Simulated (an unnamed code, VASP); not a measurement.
## Cross-check of CdS (Greenockite) between VASP and the unnamed code

One calculation is typed for both programs; each brings its own data sets and cutoff. How far apart do they land?

Main program and level: unnamed code; plane waves, with VASP 6.6.1 beside it; relaxation of cell and atoms at r2SCAN and relaxation of cell and atoms at PBEsol with D4.

The database entry behind the starting cell differs from later determinations by our own check (about 0.35 % long), so it need not match the best structure at ambient conditions.

### 1. Starting point

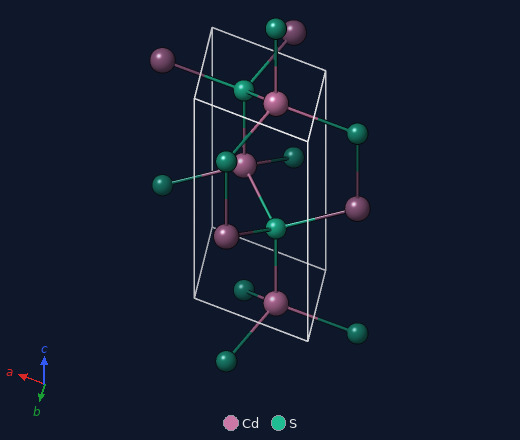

Start, viewed from a free direction; cadmium pink, sulfur teal. Some periodic images of atoms are drawn too.

### 2. The unnamed code: relaxation of cell and atoms, r2SCAN

The unnamed code runs on its default PAW (the set named soft_2) files.

The relaxed volume is the usual yardstick between codes: its relative difference is about their pressure difference at one cell divided by the bulk modulus.

File input.yaml:

```yaml
crystal:
  lattice:
    - [4.1910917813, 0.0, 0.0]
    - [-2.0955458907, 3.6295919522, 0.0]
    - [0.0, 0.0, 6.8037073086]
  atoms:
    - { symbol: Cd, position: [0.6666666667, 0.3333333333, 0.5] }
    - { symbol: Cd, position: [0.3333333333, 0.6666666667, 0.0] }
    - { symbol: S, position: [0.6666666667, 0.3333333333, 0.875] }
    - { symbol: S, position: [0.3333333333, 0.6666666667, 0.375] }
hamiltonian:
  xc: r2scan
  pseudopotentials: { kind: paw }
kpoints:
  mp_grid: { grid: [6, 6, 4] }
scf:
  occupations: { method: gaussian, width: 0.03 }
relax:
  f_tol: 0.01
  max_steps: 60
  cell: { stress_tol: 0.05 }
output:
  forces: true
  stress: true
  write_density: true
  write_potential: true
  elf: true
  volumetric_format: npy
```

Launch:

```bash
> dft run input.yaml --threads 4 --pin off --max-ram 9216MiB --backend cpu --events-out ev --progress --plain --runs-dir out
```

Numbers of over 12 decimals in the logs are rounded to 6 here.

The log of the run:

```text
Engine: dft, aarch64-unknown-linux-gnu
Pseudopotentials: kind: paw
Pseudopotential: Cd, paw, valence charge 20, recommended cutoff 500 eV (meta_gga), Cd.paw
Pseudopotential: S, paw, valence charge 6, recommended cutoff 500 eV (meta_gga), S.paw
Functional definition: r2SCAN
  parameter k0 = 0.174
  parameter k1 = 0.065
  parameter a1 = 4.9479
  exchange = r2scan_x(k0 = k0, k1 = k1, a1 = a1)
  correlation = r2scan_c
Crystal: 4 atoms, lattice volume = 103.498 Å³
Basis set: ecut = 500 eV, 2635 PW (Γ), exchange–correlation on 128×128×200 points (64 copies of the dense FFT grid, shifted against one another)
Bands: 32, of which v1, the nominal top of the filled ones, is band 26 counted from 1 (25 counted from 0)
Symmetry: 12 space group operations
Space group: P63mc (ITA 186), of the structure as read, at distance tolerance 4.7e-5 Å
k-points: 21 of 144 (time reversal used)
Non-local potential: Cd, projectors of the file, l = 0: 3, l = 1: 2, l = 2: 2, l = 3: 1
Non-local potential: S, projectors of the file, l = 0: 2, l = 1: 2, l = 2: 2
PAW form: soft (Blöchl's): semilocal exchange-correlation on the pseudo side does not see the compensation charge
PAW frozen core: Cd, regenerated for the run's functional (the file was generated under x = pbe(κ = 0.804, μ = 0.219515), c = pbe(β = 0.066725))
PAW frozen core: S, regenerated for the run's functional (the file was generated under x = pbe(κ = 0.804, μ = 0.219515), c = pbe(β = 0.066725))
PAW one-centre angular grid: Cd, 590 points (default); XC on 160 Gauss nodes
PAW one-centre angular grid: S, 302 points (default); XC on 160 Gauss nodes
Initial density: superposition of atomic densities (neutral atoms: chi_scale 0, normalization atom), corrected by the library's trained network
Initial wavefunctions: pseudopotential atomic-orbital guess
Functional: x = r2scan, c = r2scan; τ floored in thin density (d = 2e-4 eV/Å³)
SCF iter   1: F=—  HF=-18351.200860 eV  |F-HF|=—  |Δ(HF+E_count)|=         —  Δρ=5.92e-3  dr2=1.90e-2  dr2_τ=3.15e-2  ethr=1.77e-3  ⟨swp⟩=6.3  Hψ=2803  notcnv=0
preconditioner: auto → Resta (q_TF=auto, 2.433 Å⁻¹)  ε∞=4.2  [insulator: Δε(μ)=1.558 eV  Ē_g=12.198 eV  σ=0.030 eV  W_gap=1.00  n_scr=22 (ndim 8)  ℏωp=21.9 eV  f_vac=0.140  D(μ)=0.00/eV (n_scr^D=0)  ε∞_Penn≈4.2]
SCF iter   2: F=—  HF=-18351.220522 eV  |F-HF|=—  |Δ(HF+E_count)|=   1.97e-2  Δρ=3.36e-3  dr2=5.08e-3  dr2_τ=9.46e-4  ethr=3.66e-5  ⟨swp⟩=3.0  Hψ=1455  notcnv=0  defer=36
SCF iter   3: F=—  HF=-18351.222636 eV  |F-HF|=—  |Δ(HF+E_count)|=   2.11e-3  Δρ=6.97e-4  dr2=3.76e-4  dr2_τ=2.02e-5  ethr=9.77e-6  ⟨swp⟩=1.5  Hψ=658  notcnv=0  defer=36
SCF iter   4: F=—  HF=-18351.222801 eV  |F-HF|=—  |Δ(HF+E_count)|=   1.65e-4  Δρ=1.42e-4  dr2=2.27e-5  dr2_τ=1.18e-6  ethr=7.24e-7  ⟨swp⟩=3.0  Hψ=1163  notcnv=0  defer=36
SCF iter   5: F=—  HF=-18351.222821 eV  |F-HF|=—  |Δ(HF+E_count)|=   1.99e-5  Δρ=4.68e-5  dr2=2.40e-6  dr2_τ=8.27e-8  ethr=4.36e-8  ⟨swp⟩=2.0  Hψ=972  notcnv=0  defer=36
SCF iter   6: F=—  HF=-18351.222823 eV  |F-HF|=—  |Δ(HF+E_count)|=   1.51e-6  Δρ=8.51e-6  dr2=1.12e-7  dr2_τ=5.06e-9  ethr=4.62e-9  ⟨swp⟩=2.6  Hψ=1080  notcnv=0  defer=36
SCF iter   7: F=-18351.222823 eV  HF=-18351.222823 eV  |F-HF|=2.36e-9  |Δ(HF+E_count)|=   6.79e-8  Δρ=1.94e-6  dr2=4.28e-9  dr2_τ=6.65e-10  ethr=1.92e-10  ⟨swp⟩=7.9  Hψ=3782  notcnv=0
SCF 1 converged in 7 iterations: F = -18351.222823 eV  dr2 = 4.28e-9
  greatest PAW one-centre occupation: 1.002 electrons in one spin orbital (limit 2), on the Cd atom at site 0 (counted from 0), in its partial waves of l = 1
relax step   1: F+E_penalty+E_count = -18351.22282271 eV  Δ(F+E_penalty+E_count) = +0.000e0 eV  max|allowed force component| = 6.498e-2 eV/Å  Δτ_max = 0.0000 Å  P = -1.068 GPa  Ω = 103.498 Å³  (7 SCF iters, dr2 threshold 1.00e-7 eV, accepted)
[...]
relax step   2: F+E_penalty+E_count = -18351.23060232 eV  Δ(F+E_penalty+E_count) = -7.780e-3 eV  max|allowed force component| = 2.033e-2 eV/Å  Δτ_max = 0.0039 Å  P = +0.160 GPa  Ω = 101.342 Å³  energy of the carried Pulay correction = +6.433e-4 eV  (7 SCF iters, dr2 threshold 4.00e-7 eV, accepted)
[...]
relax step   3: F+E_penalty+E_count = -18351.23072848 eV  Δ(F+E_penalty+E_count) = -1.262e-4 eV  max|allowed force component| = 9.882e-3 eV/Å  Δτ_max = 0.0012 Å  P = +0.009 GPa  Ω = 101.593 Å³  energy of the carried Pulay correction = +5.677e-4 eV  (5 SCF iters, dr2 threshold 1.41e-7 eV, accepted)
[...]
relax step   4: F+E_penalty+E_count = -18351.23019903 eV  Δ(F+E_penalty+E_count) = +5.294e-4 eV  max|allowed force component| = 9.911e-3 eV/Å  Δτ_max = 0.0000 Å  P = +0.005 GPa  Ω = 101.593 Å³  stress off target by 3.36e-2 GPa  SCF on the basis re-selected at this cell (its energy is not comparable with the rows above)  (5 SCF iters)
basis re-selected at this cell: Δ(F+E_penalty+E_count) = +5.294e-4 eV, ΔP = -0.005 GPa vs the last step (what re-selecting the basis moved, of the pressure what is left beyond the Pulay correction that the steps carried, after the strain that the cell walked since its last selection, with what the two solves' SCF thresholds leave and, on support functions, any second-order correction that the steps lacked; it is no m [...]
SCF converged after 5 iterations
Free energy (F): -18351.230199 eV
Harris-Foulkes:  -18351.230199 eV  (|F-HF|=3.64e-12)
Internal energy: -18351.230199 eV  (E = F + TS)
E sigma→0 (E₀):  -18351.230199 eV
Fermi energy:    7.126972 eV
--- Per-component energies (eV) ---
  E_band       = -1081.939873
  E_kinetic    = 1223.496677
  E_local      = -8109.133465  (includes V_loc(G=0)·N_el)
  E_nonlocal   = 126.344651
  E_hartree    = 3723.826528
  E_xc         = -519.777815
  E_vxc        = -680.209602  (∫ρ·V_xc dr)
  E_paw        = -9431.900861  (= ΣΔE_a)
  E_vpaw       = -1133.530695  (= ΣTr[D̂ρ^β])
  E_aug_tail   = 0.000013  (compensation charges beyond the density's cutoff)
  E_vtau       = 43.439036  (kinetic-family band-sum trace: ∫τ·v_τ [+ j·A + Jᵃ·Aᵃ] dr)
  E_ewald      = -5362.736853
  E_core_change = -1.349075  (= ΣΔE_core)
  E_smearing   = -0.000000  (= −TS)
  E_closure    = 0.000000  (closes the sum)
  Σ components = -18351.230199   (vs F -18351.230199, Δ=0.00e0)
--- Forces (eV/Å), atoms counted from 1 ---
  atom   1  Cd     0.00000000    -0.00000000    -0.00990842
  atom   2  Cd    -0.00000000     0.00000000    -0.00990842
  atom   3  S      0.00000000    -0.00000000     0.00991279
  atom   4  S     -0.00000000     0.00000000     0.00991279
  max |Σ_I F_I| component: 8.74e-6 eV/Å
--- Stress (GPa, compression-positive) ---
       -0.009597      -0.000000       0.000000
       -0.000000      -0.009597      -0.000000
        0.000000      -0.000000       0.033566
  P = ⅓ Tr σ = 0.0048 GPa (0.048 kbar)
--- Band table (eV; the first three rows and the last of 21) ---
  k-point 0: bands = [... 22 lower, 5.5705, 6.2702, 6.3113, 6.3113, 7.9423, 9.5447, 13.2991, 13.2991, ... 2 higher]
  k-point 1: bands = [... 22 lower, 5.6734, 5.6734, 6.1968, 6.1968, 8.7790, 9.6194, 13.1033, 13.3595, ... 2 higher]
  k-point 2: bands = [... 22 lower, 5.9294, 5.9294, 5.9294, 5.9294, 9.5814, 9.5814, 12.9134, 12.9134, ... 2 higher]
  k-point 20: bands = [... 22 lower, 3.9196, 3.9196, 5.2161, 5.2161, 11.1620, 11.1620, 12.7190, 12.7190, ... 2 higher]
--- Relaxed structure (3 steps of the walk, 3 accepted, 1 SCFs on fresh bases) ---
  F+E_penalty+E_count = -18351.23019903 eV   max|allowed force component| = 9.911e-3 eV/Å   (the final SCF, on the basis selected at the relaxed cell)
  cell:  # Å, volume = 101.5932 Å³
    - [4.163340, 2.8676427010316035e-11, 1.8683823822818856e-18]
    - [-2.081670, 3.605558, -7.416267495366326e-19]
    - [3.0330824360123575e-18, 3.609640191101347e-19, 6.767839]
  atoms:
    - { symbol: Cd, position: [0.666667, 0.333333, 0.499249] }
    - { symbol: Cd, position: [0.333333, 0.666667, -0.00075106] }
    - { symbol: S, position: [0.666667, 0.333333, 0.875751] }
    - { symbol: S, position: [0.333333, 0.666667, 0.375751] }
```

It took 16 s on 4 threads of Arm Neoverse V1, shared host; peak memory 0.58 GiB; 58 s of CPU time.

### 3. VASP: relaxation of cell and atoms, r2SCAN

The same cell, functional, mesh and smearing now go to VASP, with its own data sets and cutoff.

Lines of VASP's logs that name or quote its potential files are left out.

File INCAR:

```
SYSTEM = CdS
PREC = Accurate
ENCUT = 450
EDIFF = 1E-06
NELM = 100
ISMEAR = 0
SIGMA = 0.03
LREAL = .FALSE.
ALGO = Normal
METAGGA = R2SCAN
LASPH = .TRUE.
NBANDS = 24
LORBIT = 11
LWAVE = .FALSE.
LCHARG = .FALSE.
KPAR = 4
IBRION = 2
NSW = 50
ISIF = 3
EDIFFG = -0.006
```

File POSCAR:

```
CdS
1.0
    4.1910917813      0.0000000000      0.0000000000
   -2.0955458907      3.6295919522      0.0000000000
    0.0000000000      0.0000000000      6.8037073086
Cd S
2 2
Direct
    0.6666666667      0.3333333333      0.5000000000
    0.3333333333      0.6666666667      0.0000000000
    0.6666666667      0.3333333333      0.8750000000
    0.3333333333      0.6666666667      0.3750000000
```

File KPOINTS:

```
Automatic mesh
0
Gamma
6 6 4
0 0 0
```

The projector-augmented-wave data sets are Cd and S (PBE family, release 64).

Launch:

```bash
> mpirun -np 4 vasp_std
```

The log of the run:

```text
[banner, memory and clock lines left out]
running    4 mpi-ranks, on    1 nodes
 distrk:  each k-point on    1 cores,    4 groups
 distr:  one band on    1 cores,    1 groups

 POSCAR found type information on POSCAR CdS
 POSCAR found :  2 types and       4 ions
|                                                                             |
|               ----> ADVICE to this user running VASP <----                  |
|                                                                             |
|     You enforced a specific xc type in the INCAR file but a different       |
|     [... a line on the potential file left out ...]
|     I HOPE YOU KNOW WHAT YOU ARE DOING!                                     |
|                                                                             |

 LDA part: xc-table for (None), standard interpolation
 POSCAR, INCAR and KPOINTS ok, starting setup
 FFT: planning ... GRIDC
 FFT: planning ... GRID_SOFT
 FFT: planning ... GRID
 WAVECAR not read
 entering main loop
       N       E                     dE             d eps       ncg     rms          rms(c)
DAV:   1     0.175321476853E+03    0.17532E+03   -0.16719E+04  1008   0.125E+03
DAV:   2    -0.580636691689E+02   -0.23339E+03   -0.22645E+03  1144   0.324E+02
DAV:   3    -0.696616718265E+02   -0.11598E+02   -0.11562E+02  1256   0.748E+01
DAV:   4    -0.697630586987E+02   -0.10139E+00   -0.10137E+00  1168   0.690E+00
DAV:   5    -0.697648397271E+02   -0.17810E-02   -0.17810E-02  1264   0.867E-01    0.101E+01
DAV:   6    -0.593812003085E+02    0.10384E+02   -0.75669E+00  1008   0.345E+01    0.121E+01
DAV:   7    -0.593427270515E+02    0.38473E-01   -0.66856E-01  1168   0.684E+00    0.915E+00
DAV:   8    -0.593719995349E+02   -0.29272E-01   -0.22340E-01  1072   0.517E+00    0.206E+00
DAV:   9    -0.593760316595E+02   -0.40321E-02   -0.47651E-02  1232   0.149E+00    0.392E-01
DAV:  10    -0.593757907833E+02    0.24088E-03   -0.34268E-03  1136   0.470E-01    0.208E-01
DAV:  11    -0.593759816631E+02   -0.19088E-03   -0.20260E-03  1080   0.445E-01    0.120E-01
DAV:  12    -0.593760364240E+02   -0.54761E-04   -0.12743E-04  1240   0.137E-01    0.584E-02
DAV:  13    -0.593760449681E+02   -0.85441E-05   -0.94301E-05  1176   0.609E-02    0.180E-02
DAV:  14    -0.593760437708E+02    0.11973E-05   -0.54438E-06  1192   0.212E-02    0.303E-03
DAV:  15    -0.593760438499E+02   -0.79069E-07   -0.17832E-07   688   0.379E-03
   1 F= -.59376044E+02 E0= -.59376044E+02  d E =-.593760E+02
[... from here on, the cycles between the ionic steps are left out ...]
   2 F= -.59380679E+02 E0= -.59380679E+02  d E =-.463496E-02
   3 F= -.59381406E+02 E0= -.59381406E+02  d E =-.536229E-02
   4 F= -.59381405E+02 E0= -.59381405E+02  d E =-.536090E-02
   5 F= -.59381482E+02 E0= -.59381482E+02  d E =-.775473E-04
   6 F= -.59381484E+02 E0= -.59381484E+02  d E =-.795879E-04
   7 F= -.59381505E+02 E0= -.59381505E+02  d E =-.207171E-04
   8 F= -.59381509E+02 E0= -.59381509E+02  d E =-.248721E-04
   9 F= -.59381510E+02 E0= -.59381510E+02  d E =-.257968E-04
  10 F= -.59381519E+02 E0= -.59381519E+02  d E =-.901509E-05
  11 F= -.59381537E+02 E0= -.59381537E+02  d E =-.266635E-04
  12 F= -.59381531E+02 E0= -.59381531E+02  d E =-.213499E-04
  13 F= -.59381541E+02 E0= -.59381541E+02  d E =-.307349E-04
 curvature:  -1.95 expect dE=-0.104E-03 dE for cont linesearch -0.554E-06
 trial: gam= 0.45438 g(F)=  0.142E-04 g(S)=  0.391E-04 ort =-0.655E-05 (trialstep = 0.451E+00)
 search vector abs. value=  0.786E-04
 bond charge predicted
       N       E                     dE             d eps       ncg     rms          rms(c)
DAV:   1    -0.593816057677E+02   -0.64838E-04   -0.43211E-03  1024   0.508E-01    0.614E-02
DAV:   2    -0.593815609086E+02    0.44859E-04   -0.20889E-04  1144   0.154E-01    0.225E-02
DAV:   3    -0.593815573347E+02    0.35739E-05   -0.13162E-05  1088   0.335E-02    0.193E-02
DAV:   4    -0.593815579754E+02   -0.64073E-06   -0.15660E-06   576   0.839E-03
  14 F= -.59381558E+02 E0= -.59381558E+02  d E =-.171095E-04
 trial-energy change:   -0.000017  1 .order   -0.000018   -0.000023   -0.000014
 step:   1.1786(harm=  1.1786)  dis= 0.00094  next Energy=   -59.381571 (dE=-0.297E-04)
 reached required accuracy - stopping structural energy minimisation
```

OUTCAR, selected parts (step 3):

```text
ion  position               nearest neighbor table
   1  0.667  0.333  0.500-   3 2.55   4 2.56   4 2.56   4 2.56
   2  0.333  0.667  0.000-   4 2.55   3 2.56   3 2.56   3 2.56
   3  0.667  0.333  0.875-   1 2.55   2 2.56   2 2.56   2 2.56
   4  0.333  0.667  0.375-   2 2.55   1 2.56   1 2.56   1 2.56

  LATTYP: Found a hexagonal cell.
 ALAT       =     4.1910917813
 C/A-ratio  =     1.6233734940

 Subroutine GETGRP returns: Found 12 space group operations
 (whereof  6 operations were pure point group operations)

The static configuration has the point symmetry C_3v.
 The point group associated with its full space group is C_6v.

 Found     21 irreducible k-points:

   k-points           NKPTS =     21   k-points in BZ     NKDIM =     21   number of bands    NBANDS=     24

   dimension x,y,z NGX =    30 NGY =   30 NGZ =   48
   dimension x,y,z NGXF=    60 NGYF=   60 NGZF=   96

   ENCUT  =  450.0 eV  33.07 Ry    5.75 a.u.   7.25  7.25 11.77*2*pi/ulx,y,z

   NELECT =      36.0000    total number of electrons

 k-points in reciprocal lattice and weights: Automatic mesh
   0.00000000  0.00000000  0.00000000       0.007
   0.16666667  0.00000000  0.00000000       0.042
   0.33333333  0.00000000  0.00000000       0.042
   0.50000000  0.00000000  0.00000000       0.021
   0.16666667  0.16666667  0.00000000       0.042
   0.33333333  0.16666667  0.00000000       0.083
   0.33333333  0.33333333  0.00000000       0.014
   0.00000000  0.00000000  0.25000000       0.014
   0.16666667  0.00000000  0.25000000       0.083
[...]
0.33333333  0.16666667  0.50000000       0.083
   0.33333333  0.33333333  0.50000000       0.014

 average (electrostatic) potential at core
       1 -44.9855       2 -44.9855       3 -92.3357       4 -92.3357

 E-fermi :   1.0102

 k-point     1 :       0.0000    0.0000    0.0000
  band No.  band energies     occupation
    ...
     14       0.0785      2.00000
     15       0.0785      2.00000
     16       0.7800      2.00000
     17       0.8185      2.00000
     18       0.8185      2.00000
     19       2.4357      0.00000
     20       4.0359      0.00000
     21       7.8075      0.00000
     22       7.8075      0.00000
     23       8.1451      0.00000
    ...

 k-point     2 :       0.1667    0.0000    0.0000
  band No.  band energies     occupation
    ...
     14      -0.8632      2.00000
     15      -0.3215      2.00000
     16      -0.2328      2.00000
     17       0.5847      2.00000
     18       0.6346      2.00000
     19       3.5346      0.00000
     20       4.8879      0.00000
     21       7.0179      0.00000
     22       8.1074      0.00000
     23       8.1869      0.00000
    ...

 k-point     3 :       0.3333    0.0000    0.0000
  band No.  band energies     occupation
    ...
     14      -2.0868      2.00000
     15      -1.6614      2.00000
     16      -0.7749      2.00000
     17       0.0254      2.00000
     18       0.2639      2.00000
     19       4.6622      0.00000
     20       5.2121      0.00000
     21       6.5452      0.00000
     22       7.4479      0.00000
     23       8.4068      0.00000
    ...

  Total       -0.0235833     -0.0235833      0.0001047      0.0000000      0.0000000     -0.0000000
  in kB       -0.3706137     -0.3706137      0.0016457      0.0000000      0.0000000     -0.0000000
  external PRESSURE =      -0.2465273 kB  Pullay stress =       0.0000000 kB

  energy-cutoff  :      450.00
  volume of cell :      101.95
      direct lattice vectors                 reciprocal lattice vectors
     4.168779377  0.000000000 -0.000000000     0.239878370  0.138493841 -0.000000000
    -2.084389688  3.610268843  0.000000000    -0.000000000  0.276987682 -0.000000000
     0.000000000  0.000000000  6.773985711     0.000000000  0.000000000  0.147623577

 POSITION                                       TOTAL-FORCE (eV/Angst)
 -----------------------------------------------------------------------------------
      2.08439      1.20342      3.38126        -0.000000      0.000000     -0.005456
     -0.00000      2.40685      6.76825        -0.000000     -0.000000     -0.005456
      2.08439      1.20342      5.93297         0.000000      0.000000      0.005456
     -0.00000      2.40685      2.54598         0.000000      0.000000      0.005456
 -----------------------------------------------------------------------------------
    total drift:                               -0.000000     -0.000000      0.007165

  FREE ENERGIE OF THE ION-ELECTRON SYSTEM (eV)
  ---------------------------------------------------
  free  energy   TOTEN  =       -59.3815579754 eV

  energy  without entropy=      -59.3815579754  energy(sigma->0) =      -59.38155798

 reached required accuracy - stopping structural energy minimisation

 total charge
# of ion       s       p       d       tot
------------------------------------------
    1        0.399   0.304   9.582  10.286
    2        0.399   0.304   9.582  10.286
    3        1.311   2.423   0.000   3.734
    4        1.311   2.423   0.000   3.734
--------------------------------------------------
tot          3.420   5.455  19.164  28.039

[... 3 further parts left out ...]
```

### 4. Comparison

Known differences besides the PAW data sets themselves: VASP keeps PBE cores, the unnamed code makes them for the functional; both relaxations stop at a tolerance, which leaves soft axes loose, and VASP keeps its plane-wave basis; the data sets hold 52 valence electrons in the unnamed code (default PAW (the set named soft_2) files) and 36 in VASP; the cutoff is 500 eV in the unnamed code and 450 eV in VASP; the unnamed code adds a Pulay correction to the stress that steers its cell, VASP none. Total energies have different zeros and are not compared.

Compared:

```tsv
quantity	unnamed code	VASP	difference
volume (Å³)	101.59	101.95	-0.35 %
edge a after relaxation, in the typed setting (Å)	4.163	4.169	-0.13 %
edge c after relaxation, in the typed setting (Å)	6.768	6.774	-0.09 %
```

The walks stopped with 0.00 GPa left in the unnamed code and -0.02 GPa in VASP; each walk ends within a tolerance, so the volume difference is uncertain by about these residues over the bulk modulus, most in soft cells.

(Part 1 of 2 ends here.)

[Lines on the potential files, build, host, timing and source positions are cut from VASP's logs without a mark.]

[Logs are printed without paths, hosts, clocks, repeated set-up lines and the standing remarks that a program may print on its own settings, such as how far it seeks lower states.]

[Hosts, paths, dates, database ids (printed as entryN), source tags and the programs' standing remarks are cut or masked in the printed files.]
